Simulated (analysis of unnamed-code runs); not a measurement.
# Charge states of V_Cl in SrCl₂

A Cl vacancy (V_Cl) in SrCl₂ (Fm3̄m), in a supercell of 54 atoms. The energies are PBEsol results of SIESTA. Formation energies are given with chemical potentials of the pure elements. For Cl this is the Cl-rich limit, where the defect costs the most; other conditions shift all charge states alike. Each straight piece belongs to one charge state, whose charge is the slope; dots mark the transition levels.

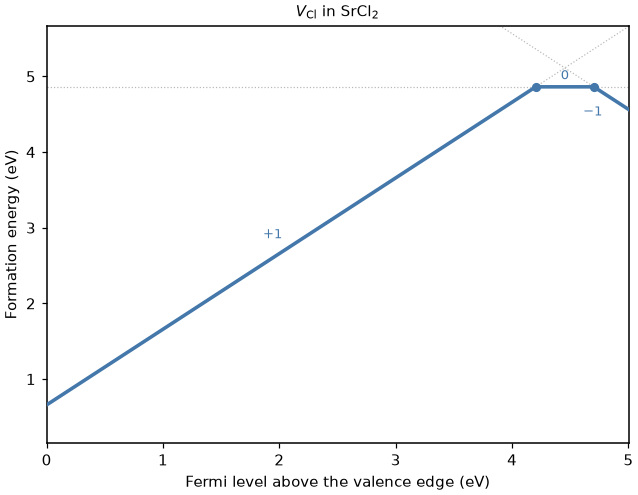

From the valence edge to the conduction edge the lowest charge state goes +1 → 0 → −1. The transition levels are ε(+1/0) = 4.20 eV and ε(0/−1) = 4.70 eV above the valence edge.

Charge states from +1 to −1 were run. The corrections for finite cell size reach 0.22 eV. PBEsol gives a gap of 5.00 eV, probably less than the measured one, and it can misplace deep levels by an eV or more.

Values given without a source come from calculations.

Wall times in the study that this comes from, which may hold more runs than are used here, all on 1 thread of Intel Xeon Platinum 8175M at 2.50GHz (Skylake/Cascade Lake), shared host:

| program | run | level | formula | atoms | charge | k-mesh | cutoff | basis | runs | wall time |
| --- | --- | --- | --- | --- | --- | --- | --- | --- | --- | --- |
| Quantum ESPRESSO's pw.x | SCF | PBEsol | SrCl2 | 3 | 0 | 8×8×8 | 925.2 eV | – | 1 | 2.5 min |
| Quantum ESPRESSO's pw.x and pp.x | SCF and post-processing | PBEsol | SrCl2 | 54 | 0 | – | 925.2 eV | – | 1 | 24 min |
| Quantum ESPRESSO's pw.x and pp.x | SCF and post-processing | PBEsol | Sr18Cl35 | 53 | -1 to +1 | – | 925.2 eV | – | 2 | 26 to 29 min each |
| Quantum ESPRESSO's pw.x and pp.x | SCF and post-processing | PBEsol, spin-polarised | Sr18Cl35 | 53 | 0 | – | 925.2 eV | – | 1 | 57 min |
